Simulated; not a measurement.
## Ga_N in GaN (P6_3mc), charge −2

One charge state (−2) of a antisite in GaN (P6_3mc), run in a cell of 72 host atoms with 1 N taken out and 1 Ga put in.

Program: an electronic-structure code. Level of theory: plane-wave PAW DFT, r2SCAN; relaxation and single points of a defect supercell at fixed charge in a uniform background. Results are calculated unless marked as measured.

### 1. The structure

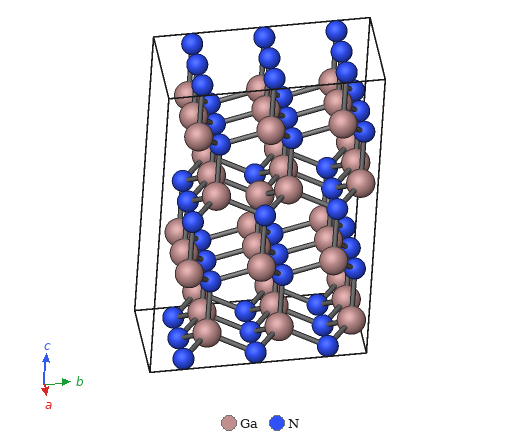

Start, viewed slightly off an axis; gallium pink, nitrogen blue. Some periodic images of atoms are drawn too.

The cell holds 72 atoms: 37 Ga and 35 N. Its edges and angles: a = 9.550 Å, b = 9.550 Å, c = 10.368 Å, α = 90.0°, β = 90.0°, γ = 120.0°. It derives from GaN (space group P6_3mc). Nearest the centre at fractional (0.556, 0.444, 0.438): Ga35 at 0.00 Å, Ga26 at 1.95 Å, Ga58 at 1.95 Å, Ga34 at 1.95 Å, Ga33 at 1.95 Å, N28 at 3.18 Å, N32 at 3.18 Å, N60 at 3.18 Å. The cell carries charge −2.

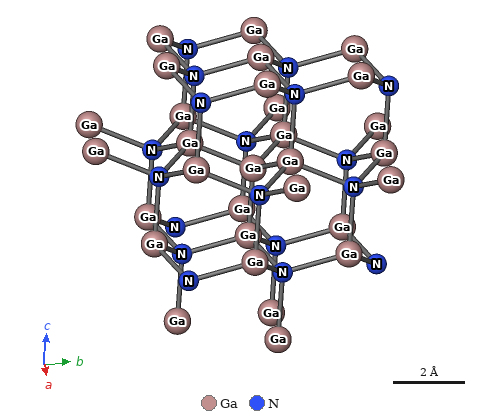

The atoms within 5 Å of the centre.

Structure file:

```xyz
72
Lattice="9.5498 0.0000 0.0000 -4.7749 8.2704 0.0000 0.0000 0.0000 10.3677" Properties=species:S:1:pos:R:3 pbc="T T T"
Ga    1.5916    0.9189    2.5873
Ga    0.0000    1.8379    5.1792
N     1.5916    0.9189    4.5405
N     0.0000    1.8379    1.9486
Ga    1.5916    0.9189    7.7711
Ga    0.0000    1.8379   10.3630
N     1.5916    0.9189    9.7243
N     0.0000    1.8379    7.1324
Ga    0.0000    3.6757    2.5873
Ga   -1.5916    4.5947    5.1792
N     0.0000    3.6757    4.5405
N    -1.5916    4.5947    1.9486
Ga    0.0000    3.6757    7.7711
Ga   -1.5916    4.5947   10.3630
N     0.0000    3.6757    9.7243
N    -1.5916    4.5947    7.1324
Ga   -1.5916    6.4325    2.5873
Ga   -3.1833    7.3515    5.1792
N    -1.5916    6.4325    4.5405
N    -3.1833    7.3515    1.9486
Ga   -1.5916    6.4325    7.7711
Ga   -3.1833    7.3515   10.3630
N    -1.5916    6.4325    9.7243
N    -3.1833    7.3515    7.1324
Ga    4.7749    0.9189    2.5873
Ga    3.1833    1.8379    5.1792
N     4.7749    0.9189    4.5405
N     3.1833    1.8379    1.9486
Ga    4.7749    0.9189    7.7711
Ga    3.1833    1.8379   10.3630
N     4.7749    0.9189    9.7243
N     3.1833    1.8379    7.1324
Ga    3.1833    3.6757    2.5873
Ga    1.5916    4.5947    5.1792
Ga    3.1833    3.6757    4.5405
N     1.5916    4.5947    1.9486
Ga    3.1833    3.6757    7.7711
Ga    1.5916    4.5947   10.3630
N     3.1833    3.6757    9.7243
N     1.5916    4.5947    7.1324
Ga    1.5916    6.4325    2.5873
Ga    0.0000    7.3515    5.1792
N     1.5916    6.4325    4.5405
N     0.0000    7.3515    1.9486
Ga    1.5916    6.4325    7.7711
Ga    0.0000    7.3515   10.3630
N     1.5916    6.4325    9.7243
N     0.0000    7.3515    7.1324
Ga    7.9582    0.9189    2.5873
Ga    6.3665    1.8379    5.1792
N     7.9582    0.9189    4.5405
N     6.3665    1.8379    1.9486
Ga    7.9582    0.9189    7.7711
Ga    6.3665    1.8379   10.3630
N     7.9582    0.9189    9.7243
N     6.3665    1.8379    7.1324
Ga    6.3665    3.6757    2.5873
Ga    4.7749    4.5947    5.1792
N     6.3665    3.6757    4.5405
N     4.7749    4.5947    1.9486
Ga    6.3665    3.6757    7.7711
Ga    4.7749    4.5947   10.3630
N     6.3665    3.6757    9.7243
N     4.7749    4.5947    7.1324
Ga    4.7749    6.4325    2.5873
Ga    3.1833    7.3515    5.1792
N     4.7749    6.4325    4.5405
N     3.1833    7.3515    1.9486
Ga    4.7749    6.4325    7.7711
Ga    3.1833    7.3515   10.3630
N     4.7749    6.4325    9.7243
N     3.1833    7.3515    7.1324
```

Screening for the image-charge correction: ε∞ = (5.83, 5.83, 6.02), ε0 = (10.10, 10.10, 11.19), computed on the host (DFPT, PBEsol, on the r2SCAN cell), and a cell off the functional's own equilibrium shifts the ionic part.

The cell's shortest repeat is 9.5 Å.

### 2. Geometry, r2SCAN

Random displacements of about 0.05 Å break the site symmetry at the start, so that the relaxation can reach a distorted minimum if there is one. Forces are taken at one point at (¼, ¼, ¼). The cell holds 2 electrons more than the neutral one, with a uniform background that keeps it neutral on the whole.

Contents of qm2.relax/input.yaml:

```yaml
crystal:
  lattice:
    - [3.18327254, 0.0, 0.0]
    - [-1.59163627, 2.75679489, 0.0]
    - [0.0, 0.0, 5.18383161]
  atoms:
    - { symbol: Ga, position: [0.66666667, 0.33333333, 0.49910624] }
    - { symbol: Ga, position: [0.33333333, 0.66666667, 0.99910624] }
    - { symbol: "N", position: [0.66666667, 0.33333333, 0.87589376] }
    - { symbol: "N", position: [0.33333333, 0.66666667, 0.37589376] }
  supercell: [3, 3, 2]
  defects: [{ substitution: { at: 34, symbol: Ga } }]
total_charge: -2
basis:
  ecutwfc: 500
  xc_grid: 2
hamiltonian:
  xc: r2scan
  pseudopotentials: { kind: paw, paw: { folder: soft_1 } }
kpoints:
  mp_grid: { grid: [1, 1, 1], shift: [0.25, 0.25, 0.25] }
scf:
  occupations: { method: fixed }
  max_iter: 80
output:
  forces: true
  charged_corrections: { epsilon: [5.83, 5.83, 6.02], static_epsilon: [10.1, 10.1, 11.19] }
relax:
  f_tol: 0.02
  max_steps: 80
  random_displacement: { amplitude: 0.05, seed: 7074 }
checkpoint:
  write: "../qm2.relax.run"
  compress: false
  write_wavefunctions: true
  write_every: 100000
```

Started as:

```sh
dft run input.yaml --threads 4 --pin off --max-ram 15073MiB --backend cpu --events-out ev --progress --plain --runs-dir out
```

Numbers of over 12 decimals in the logs are rounded to 6 here.

Log:

```text
[... repeated set-up lines and file paths are left out, and long positions are rounded to six places ...]
Engine: dft, aarch64-unknown-linux-gnu
Pseudopotentials: kind: paw
Pseudopotential: Ga, paw, valence charge 13, recommended cutoff 500 eV (meta_gga), soft_1/Ga.paw
Pseudopotential: N, paw, valence charge 5, recommended cutoff 500 eV (meta_gga), soft_1/N.paw
Functional definition: r2SCAN
  parameter k0 = 0.174
  parameter k1 = 0.065
  parameter a1 = 4.9479
  exchange = r2scan_x(k0 = k0, k1 = k1, a1 = a1)
  correlation = r2scan_c
Crystal: 72 atoms, lattice volume = 818.845 Å³
Basis set: ecut = 500 eV, 20899 PW (Γ), exchange–correlation on 144×144×160 points (8 copies of the dense FFT grid, shifted against one another)
Bands: 401, of which v1, the nominal top of the filled ones, is band 329 counted from 1 (328 counted from 0)
Symmetry: 1 space group operations
k-points: 1
Non-local potential: Ga, projectors of the file, l = 0: 2, l = 1: 2, l = 2: 3, l = 3: 1
Non-local potential: N, projectors of the file, l = 0: 2, l = 1: 2, l = 2: 1
PAW form: soft (Blöchl's): semilocal exchange-correlation on the pseudo side does not see the compensation charge
PAW frozen core: Ga, regenerated for the run's functional (the file was generated under x = pbe(κ = 0.804, μ = 0.219515), c = pbe(β = 0.066725))
PAW frozen core: N, regenerated for the run's functional (the file was generated under x = pbe(κ = 0.804, μ = 0.219515), c = pbe(β = 0.066725))
PAW one-centre angular grid: Ga, 590 points (default); XC on 160 Gauss nodes
PAW one-centre angular grid: N, 302 points (default); XC on 160 Gauss nodes
Initial density: superposition of atomic densities (chi_scale 0.1, normalization cell, long waves kept (reshape's long-wave potential 0.50 eV rms))
Initial wavefunctions: pseudopotential atomic-orbital guess
Functional: x = r2scan, c = r2scan; τ floored in thin density (d = 2e-4 eV/Å³)
SCF iter   1: F=—  HF=-153739.444905 eV  |F-HF|=—  |Δ(HF+E_count)|=         —  Δρ=1.04e-1  dr2=9.73e1  dr2_τ=9.68e0  ethr=3.10e-3  ⟨swp⟩=5.0  Hψ=1085  notcnv=0  defer=67
preconditioner: auto → Resta (q_TF=auto, 2.631 Å⁻¹)  ε∞=4.5  [insulator: Δε(μ)=4.357 eV  Ē_g=17.756 eV  n_scr=236 (ndim 8)  ℏωp=33.3 eV  f_vac=0.000  ε∞_Penn≈4.5]
SCF iter   2: F=—  HF=-153721.479349 eV  |F-HF|=—  |Δ(HF+E_count)|=    1.80e1  Δρ=4.93e-2  dr2=1.88e1  dr2_τ=1.11e0  ethr=3.10e-3  ⟨swp⟩=3.0  Hψ=777  notcnv=0  defer=69
SCF iter   3: F=—  HF=-153721.360629 eV  |F-HF|=—  |Δ(HF+E_count)|=   1.19e-1  Δρ=1.58e-2  dr2=2.29e0  dr2_τ=1.89e-1  ethr=2.86e-3  ⟨swp⟩=2.0  Hψ=740  notcnv=0  defer=66
SCF iter   4: F=—  HF=-153721.224042 eV  |F-HF|=—  |Δ(HF+E_count)|=   1.37e-1  Δρ=4.93e-3  dr2=1.84e-1  dr2_τ=4.24e-3  ethr=3.47e-4  ⟨swp⟩=2.0  Hψ=603  notcnv=0  defer=70
SCF iter   5: F=—  HF=-153721.211010 eV  |F-HF|=—  |Δ(HF+E_count)|=   1.30e-2  Δρ=2.58e-3  dr2=3.61e-2  dr2_τ=1.26e-3  ethr=2.79e-5  ⟨swp⟩=3.0  Hψ=651  notcnv=0  defer=70
SCF iter   6: F=—  HF=-153721.211676 eV  |F-HF|=—  |Δ(HF+E_count)|=   6.65e-4  Δρ=1.19e-3  dr2=9.38e-3  dr2_τ=1.99e-4  ethr=5.48e-6  ⟨swp⟩=2.0  Hψ=628  notcnv=0  defer=70
SCF iter   7: F=—  HF=-153721.212067 eV  |F-HF|=—  |Δ(HF+E_count)|=   3.91e-4  Δρ=3.89e-4  dr2=1.25e-3  dr2_τ=2.94e-5  ethr=1.43e-6  ⟨swp⟩=2.0  Hψ=726  notcnv=0  defer=70
SCF iter   8: F=—  HF=-153721.211936 eV  |F-HF|=—  |Δ(HF+E_count)|=   1.31e-4  Δρ=1.26e-4  dr2=9.28e-5  dr2_τ=1.72e-6  ethr=1.89e-7  ⟨swp⟩=2.0  Hψ=629  notcnv=0  defer=70
SCF iter   9: F=—  HF=-153721.211953 eV  |F-HF|=—  |Δ(HF+E_count)|=   1.73e-5  Δρ=4.22e-5  dr2=1.48e-5  dr2_τ=2.20e-6  ethr=1.41e-8  ⟨swp⟩=2.0  Hψ=664  notcnv=0  defer=70
SCF iter  10: F=-153721.211951 eV  HF=-153721.211951 eV  |F-HF|=2.19e-7  |Δ(HF+E_count)|=   2.49e-6  Δρ=1.25e-5  dr2=9.90e-7  dr2_τ=1.70e-7  ethr=1.52e-9  ⟨swp⟩=4.0  Hψ=1188  notcnv=0
SCF 1 converged in 10 iterations: F = -153721.211951 eV  dr2 = 9.90e-7
  greatest PAW one-centre occupation: 0.995 electrons in one spin orbital (limit 2), on the Ga atom at site 57 (counted from 0), in its partial waves of l = 2
relax step   1: F+E_penalty+E_count = -153721.21195055 eV  Δ(F+E_penalty+E_count) = +0.000e0 eV  max|allowed force component| = 7.409e0 eV/Å  Δτ_max = 0.0000 Å  (10 SCF iters, dr2 threshold 1.00e-5 eV, accepted)
[... the SCF cycles and remarks between the steps are left out from here to the last step ...]
relax step   2: F+E_penalty+E_count = -153725.59835910 eV  Δ(F+E_penalty+E_count) = -4.386e0 eV  max|allowed force component| = 1.002e0 eV/Å  Δτ_max = 0.1916 Å  (7 SCF iters, dr2 threshold 1.00e-4 eV, accepted)
relax step   3: F+E_penalty+E_count = -153726.25927310 eV  Δ(F+E_penalty+E_count) = -6.609e-1 eV  max|allowed force component| = 4.698e-1 eV/Å  Δτ_max = 0.1083 Å  (6 SCF iters, dr2 threshold 6.28e-5 eV, accepted)
relax step   4: F+E_penalty+E_count = -153726.31841080 eV  Δ(F+E_penalty+E_count) = -5.914e-2 eV  max|allowed force component| = 2.344e-1 eV/Å  Δτ_max = 0.0445 Å  (6 SCF iters, dr2 threshold 1.38e-5 eV, accepted)
relax step   5: F+E_penalty+E_count = -153726.32460015 eV  Δ(F+E_penalty+E_count) = -6.189e-3 eV  max|allowed force component| = 3.739e-2 eV/Å  Δτ_max = 0.0300 Å  (5 SCF iters, dr2 threshold 1.21e-5 eV, accepted)
relax step   6: F+E_penalty+E_count = -153726.30053607 eV  Δ(F+E_penalty+E_count) = +2.406e-2 eV  max|allowed force component| = 1.204e-1 eV/Å  Δτ_max = 0.0400 Å  (8 SCF iters, rejected (line search))
relax step   7: F+E_penalty+E_count = -153726.32535359 eV  Δ(F+E_penalty+E_count) = -7.534e-4 eV  max|allowed force component| = 2.290e-2 eV/Å  Δτ_max = 0.0134 Å  (8 SCF iters, accepted)
SCF iter   1: F=—  HF=-153726.324666 eV  |F-HF|=—  |Δ(HF+E_count)|=         —  Δρ=3.06e-4  dr2=2.96e-4  dr2_τ=8.70e-4  ethr=4.58e-7  ⟨swp⟩=5.0  Hψ=913  notcnv=0  defer=70
SCF iter   2: F=—  HF=-153726.325146 eV  |F-HF|=—  |Δ(HF+E_count)|=   4.80e-4  Δρ=1.67e-4  dr2=8.80e-5  dr2_τ=1.19e-6  ethr=4.50e-8  ⟨swp⟩=2.0  Hψ=768  notcnv=0  defer=66
SCF iter   3: F=—  HF=-153726.325659 eV  |F-HF|=—  |Δ(HF+E_count)|=   5.13e-4  Δρ=2.83e-5  dr2=6.62e-6  dr2_τ=8.64e-7  ethr=1.34e-8  ⟨swp⟩=2.0  Hψ=640  notcnv=0  defer=66
SCF iter   4: F=—  HF=-153726.325660 eV  |F-HF|=—  |Δ(HF+E_count)|=   7.33e-7  Δρ=1.41e-5  dr2=1.38e-6  dr2_τ=2.72e-7  ethr=1.01e-9  ⟨swp⟩=2.0  Hψ=664  notcnv=0  defer=66
SCF iter   5: F=—  HF=-153726.325660 eV  |F-HF|=—  |Δ(HF+E_count)|=   1.11e-7  Δρ=4.15e-6  dr2=1.29e-7  dr2_τ=4.03e-9  ethr=2.10e-10  ⟨swp⟩=2.0  Hψ=662  notcnv=0  defer=66
SCF iter   6: F=-153726.325660 eV  HF=-153726.325660 eV  |F-HF|=3.69e-8  |Δ(HF+E_count)|=   5.26e-8  Δρ=1.82e-6  dr2=1.96e-8  dr2_τ=1.09e-9  ethr=1.52e-11  ⟨swp⟩=4.0  Hψ=1224  notcnv=0
SCF 8 converged in 6 iterations: F = -153726.325660 eV  dr2 = 1.96e-8
relax step   8: F+E_penalty+E_count = -153726.32565963 eV  Δ(F+E_penalty+E_count) = -3.060e-4 eV  max|allowed force component| = 2.585e-3 eV/Å  Δτ_max = 0.0045 Å  (6 SCF iters, accepted)
NSCF: frozen V_eff on 1 k-points
the band table was solved once a step of the walk had ended and its energy, with any forces and stress, was formed, with the checks that follow a solve (1533 applications of the Hamiltonian). They found nothing against the state; [...]
iter 1 solved again at ethr=3.00e-12 eV; its pass at ethr=3.10e-3 eV (dr2=1.97e-8 eV) is discarded
SCF iter   1: F=—  HF=-153726.325660 eV  |F-HF|=—  |Δ(HF+E_count)|=         —  Δρ=1.82e-6  dr2=1.96e-8  dr2_τ=1.09e-9  ethr=3.00e-12  ⟨swp⟩=2.0  Hψ=1428  notcnv=0
SCF iter   2: F=-153726.325660 eV  HF=-153726.325660 eV  |F-HF|=5.82e-11  |Δ(HF+E_count)|=   1.13e-8  Δρ=6.31e-7  dr2=2.85e-9  dr2_τ=1.90e-10  ethr=2.98e-12  ⟨swp⟩=4.0  Hψ=1113  notcnv=0
SCF 9 converged in 2 iterations: F = -153726.325660 eV  dr2 = 2.85e-9
NSCF: frozen V_eff on 1 k-points
the band table was solved once a step of the walk had ended and its energy, with any forces and stress, was formed, with the checks that follow a solve (1127 applications of the Hamiltonian). They found nothing against the state; [...]
SCF converged after 2 iterations
Free energy (F): -153726.325660 eV
Harris-Foulkes:  -153726.325660 eV  (|F-HF|=5.82e-11)
Internal energy: -153726.325660 eV  (E = F + TS)
E sigma→0 (E₀):  -153726.325660 eV
Fermi energy:    11.708900 eV
--- Per-component energies (eV) ---
  E_band       = -451.033065
  E_kinetic    = 8698.727272
  E_local      = -51859.719544  (includes V_loc(G=0)·N_el)
  E_nonlocal   = -2041.895851
  E_hartree    = 33092.672171
  E_xc         = -4205.903940
  E_vxc        = -5067.306065  (∫ρ·V_xc dr)
  E_paw        = -78949.430224  (= ΣΔE_a)
  E_vpaw       = -16642.410082  (= ΣTr[D̂ρ^β])
  E_aug_tail   = 0.000980  (compensation charges beyond the density's cutoff)
  E_vtau       = 276.224677  (kinetic-family band-sum trace: ∫τ·v_τ [+ j·A + Jᵃ·Aᵃ] dr)
  E_ewald      = -58435.578338
  E_core_change = -25.198186  (= ΣΔE_core)
  E_smearing   = -0.000000  (= −TS)
  E_closure    = 0.000000  (closes the sum)
  E_deformation_potential = -36.656593  (in the stress; not in F)
  Σ components = -153726.325660   (vs F -153726.325660, Δ=0.00e0)
--- Forces (eV/Å), atoms counted from 1 ---
  atom   1  Ga     0.00073410     0.00017833     0.00044897
  atom   2  Ga     0.00103023     0.00067815    -0.00009356
  [... 23 atoms left out ...]
  atom  26  Ga    -0.00058584     0.00177013    -0.00019721
  [... 1 atom left out ...]
  atom  28  N      0.00014668    -0.00024751    -0.00089992
  [... 3 atoms left out ...]
  atom  32  N     -0.00003907    -0.00032671    -0.00036372
  atom  33  Ga    -0.00026139    -0.00051111     0.00089700
  atom  34  Ga     0.00081488    -0.00172839    -0.00067132
  atom  35  Ga    -0.00145655     0.00113660    -0.00038357
  atom  36  N      0.00028431    -0.00019863    -0.00010062
  [... 21 atoms left out ...]
  atom  58  Ga    -0.00257467    -0.00071399    -0.00050801
  [... 1 atom left out ...]
  atom  60  N     -0.00020521     0.00008772    -0.00063516
  [... 3 atoms left out ...]
  atom  64  N      0.00079269    -0.00006749     0.00046505
  [... 8 atoms left out ...]
  max |Σ_I F_I| component: 4.38e-3 eV/Å
--- Charged-cell corrections in eV (Makov–Payne, q = -2.000 e, ε = [10.100, 10.100, 11.190]) ---
  F (periodic)     = -153726.325660  (uncorrected; the corrections below are reported, never added to it)
  E_corr1          = +0.839508  (monopole, q²α_M/2ε̄L, of the cell on which ε is isotropic)
  F Makov-Payne    = -153725.486152  (F + E_corr1; no measured alignment; for a localised charge, not one spread in a band: unchecked)
  no potential alignment in this run, which stands beside a crystal: run the host's input off dft write-host-input, and read the two finished runs by dft place-levels (neither reads a slab, a wire or a sheet, whose cell leaves a vacuum)
--- Band table (eV) ---
  k-point 0: bands = ["-7.1159", "-6.9286", "-6.8538", "-6.7842", [... 393 left out ...] "18.9774", "19.0490", "19.1730", "19.2509"]
--- Relaxed structure (8 steps of the walk, 7 accepted, 0 SCFs on fresh bases) ---
  F+E_penalty+E_count = -153726.32565963 eV   max|allowed force component| = 2.585e-3 eV/Å
  atoms:
    - { symbol: Ga, position: [0.226298, 0.112604, 0.251080] }
    - { symbol: Ga, position: [0.114063, 0.223604, 0.498096] }
    [... 23 atoms left out ...]
    - { symbol: Ga, position: [0.434479, 0.201942, 0.509026] }
    [... 1 atom left out ...]
    - { symbol: N, position: [0.439628, 0.212039, 0.173343] }
    [... 3 atoms left out ...]
    - { symbol: N, position: [0.439048, 0.211166, 0.699874] }
    - { symbol: Ga, position: [0.555916, 0.443608, 0.223655] }
    - { symbol: Ga, position: [0.432975, 0.566101, 0.508780] }
    - { symbol: Ga, position: [0.553944, 0.444610, 0.432993] }
    - { symbol: N, position: [0.439810, 0.559413, 0.173527] }
    [... 21 atoms left out ...]
    - { symbol: Ga, position: [0.796931, 0.564405, 0.508643] }
    [... 1 atom left out ...]
    - { symbol: N, position: [0.787256, 0.559578, 0.173176] }
    [... 3 atoms left out ...]
    - { symbol: N, position: [0.787617, 0.559873, 0.699574] }
    [... 8 atoms left out ...]
```

The job ended after 3.6 min (4 threads of Arm Neoverse V2, shared host; peak memory 2.8 GiB; 14 min of CPU time).

Relaxation path:

| step | energy less that of the first step (eV) | largest force component (eV/Å) |
| --- | --- | --- |
| 1 | 0.0000 | 7.4086 |
| 2 | -4.3864 | 1.0023 |
| 3 | -5.0473 | 0.4698 |
| 4 | -5.1065 | 0.2344 |
| 5 | -5.1126 | 0.0374 |
| 6 | -5.0886 | 0.1204 |
| 7 | -5.1134 | 0.0229 |
| 8 | -5.1137 | 0.0026 |

Relaxation step 6 was tried and not accepted.

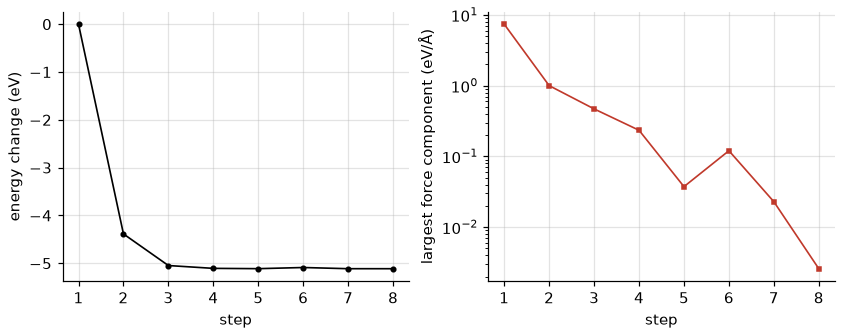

Energy and largest force along the relaxation.

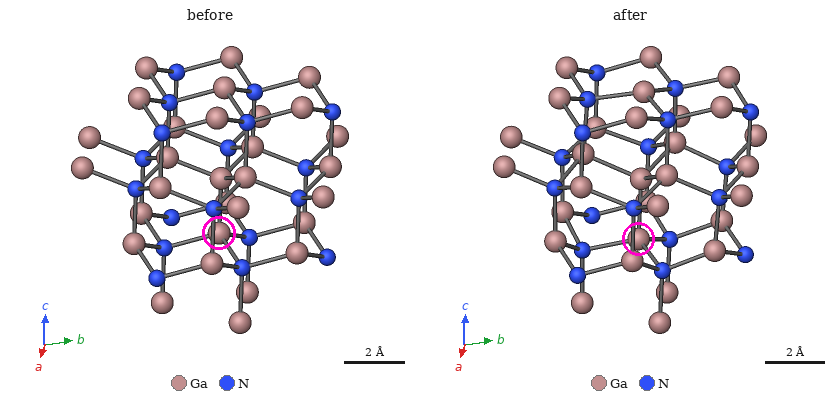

Before and after: the atoms that start within 5 Å of the centre. Ga33, which moves most, is ringed if it is among them.

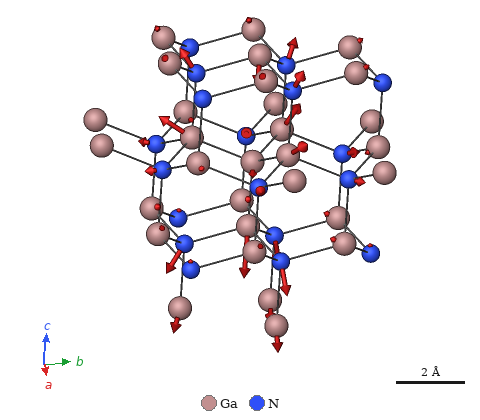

Displacements in the relaxation from the typed sites near the centre, exaggerated, the mean shift taken out; the longest in the cell stands for 0.27 Å.

The atoms that moved most (Å, from the sites as typed, ahead of the random displacement, the mean shift of all atoms taken out):

| atom | dx | dy | dz | length |
| --- | --- | --- | --- | --- |
| Ga33 | 0.010 | -0.003 | -0.270 | 0.270 |
| Ga34 | -0.158 | 0.091 | 0.094 | 0.205 |
| Ga26 | 0.004 | -0.164 | 0.097 | 0.190 |
| Ga58 | 0.143 | 0.077 | 0.093 | 0.187 |
| N60 | 0.073 | 0.037 | -0.155 | 0.175 |
| N28 | 0.005 | -0.080 | -0.153 | 0.173 |
| N36 | -0.060 | 0.036 | -0.151 | 0.167 |
| N32 | 0.003 | -0.087 | 0.122 | 0.150 |

The largest force component ends at 0.0026 eV/Å, within the tolerance of 0.02 eV/Å. The energy fell by 5.11 eV, counted from the randomly displaced start.

Neighbours of Ga35 at the end:

| atom | distance (Å) |
| --- | --- |
| Ga34 | 2.154 |
| Ga26 | 2.156 |
| Ga58 | 2.157 |
| Ga33 | 2.170 |
| Ga37 | 3.150 |
| N3 | 3.257 |
| N11 | 3.261 |
| N67 | 3.261 |
| N43 | 3.262 |
| N27 | 3.275 |
| N59 | 3.277 |
| N36 | 3.290 |
| N28 | 3.309 |
| N60 | 3.314 |

(Continued in part 2 of 2.)

[Logs are printed without paths, hosts, clocks, repeated set-up lines and the standing remarks that a program may print on its own settings, such as how far it seeks lower states.]

[Hosts, paths, dates, database ids (printed as entryN), source tags and the programs' standing remarks are cut or masked in the printed files.]

[A defect's name tells the site on which it was built; relaxed atoms can leave that site.]

[For some hosts the program warned that the k-mesh of the response run may be too coarse for force constants and the static dielectric constant; such warnings are not shown here.]
